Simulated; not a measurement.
**BSiP+ (quartet): inputs that go wrong**

2 inputs are run for BSiP+ (quartet) as typed; the log has to tell whether the result can be used and what must change.

Program: an electronic-structure code, Gaussian basis. Level of theory: the settings change from run to run. These are calculated values, not measurements.

29 further runs of the same task are left out: 5 for a known fault of the program, 9 that didn't finish, 15 set aside as unsound or not needed. Runs told in other sessions of the task aren't counted.

## 1. The system

The geometry is a PBE0/def2-TZVP stationary point (not a proven minimum) of the parent state, kept for this charge and spin.

3 atoms, charge 1, spin multiplicity 4.

Atoms are counted from 1 here; the program's logs count them from 0.

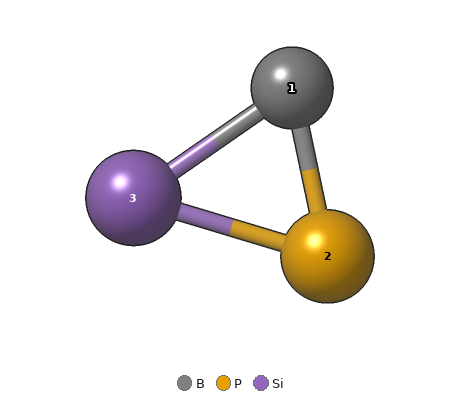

The geometry (boron grey, phosphorus amber, silicon purple); atoms are numbered from 1 in the order of the file.

## 2. Try 1

The input, in.yaml:

```yaml
crystal:
  periodic: [false, false, false]
  atoms:
    - {symbol: B, position_ang: [0.000000, -1.336957, 0.188448]}
    - {symbol: P, position_ang: [0.000000, 0.294228, 0.979363]}
    - {symbol: Si, position_ang: [0.000000, 0.190151, -1.152618]}
basis:
  gaussian: {orbitals: "6-31G*", fitting: {mean_field: def2-universal-jkfit}}
total_charge: 1
magnetization: {spin_polarized: false, initial_magnetization: 3}
correlation: {method: ccsd_t, frozen_orbitals: {B: 20}}
scf: {lower_state_search: off}
output: {forces: true}
```

Command:

```bash
$ dft run in.yaml --threads 1 --pin off --events-out ev --progress --plain --max-ram 2393MiB
```

Output:

```text
Functional definition: HF
  name "HF"
  cite "Fock, Z. Phys. 61, 126 (1930) doi:10.1007/BF01340294"
  parent pbe
  exchange = exact_x
  correlation = 0
these checks for a lower state are left out or cut short: starts, cluster_reference, orbital_swaps, neighbouring_geometries, increment
Error: "frozen_orbitals" has no count for P
```

Run time: 0.03 s. Hardware: 1 thread of Arm Neoverse V1, shared host.

What is wrong: The run was refused. The frozen-orbital counts are incomplete or too large. To mend it, leave frozen_orbitals out, or give each element a count that its core has.

## 3. Try 2

The input, in.yaml:

```yaml
crystal:
  periodic: [false, false, false]
  atoms:
    - {symbol: B, position_ang: [0.000000, -1.336957, 0.188448]}
    - {symbol: P, position_ang: [0.000000, 0.294228, 0.979363]}
    - {symbol: Si, position_ang: [0.000000, 0.190151, -1.152618]}
basis:
  gaussian: {orbitals: STO-3G, fitting: {mean_field: def2-universal-jkfit}}
total_charge: 1
magnetization: {spin_polarized: false, initial_magnetization: 3}
correlation: {method: ccsd_t, frozen_orbitals: {B: 9}}
```

Launched as before.

Output:

```text
Functional definition: HF
  name "HF"
  cite "Fock, Z. Phys. 61, 126 (1930) doi:10.1007/BF01340294"
  parent pbe
  exchange = exact_x
  correlation = 0
Error: "frozen_orbitals" has no count for P
```

It took 0.03 s on 1 thread of Arm Neoverse V1, shared host.

Diagnosis: The run was refused. The frozen-orbital counts are incomplete or too large. Cure: leave frozen_orbitals out, or give each element a count that its core has.

## 4. Summary

```
try                   level    ended                                                  cause    time
  1  CCSD(T) on ROHF/6-31G*  refused  the frozen-orbital counts are incomplete or too large  0.03 s
  2  CCSD(T) on ROHF/STO-3G  refused  the frozen-orbital counts are incomplete or too large  0.03 s
```

2 refused.
